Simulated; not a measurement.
# Electron bands of WS₂

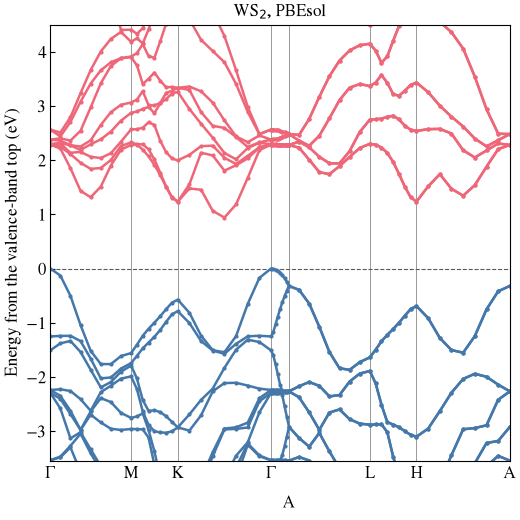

Tungstenite (WS₂) (space group P6₃/mmc, No. 194), a = 3.153 Å and c = 12.323 Å. The plot shows bands computed with PBEsol (a plane-wave cutoff of 1007 eV and 12 × 12 × 4 k-points). Dots are the computed points. Zero is the top of the valence band.

Along this path the valence-band top lies at Γ and the conduction-band bottom between K and Γ (about 50 % of the way from K). That makes an indirect gap of 0.94 eV. Vertical transitions start at 1.81 eV, at K. PBEsol as a rule gives too small a gap, so the measured one is probably larger. Spin–orbit coupling is left out; with W in the crystal it would split and shift some of these bands, gaps included.

Wall times of the underlying runs (PBEsol, WS2, 6 atoms, k-mesh 12×12×4, cutoff 1006.8 eV), all on 4 threads of Arm Neoverse V1, shared host:

| run | dense mesh | wall time |
| --- | --- | --- |
| SCF | – | 15 s |
| SCF, dense-mesh levels and bands, from a saved state | 18×18×4 | 33 s |
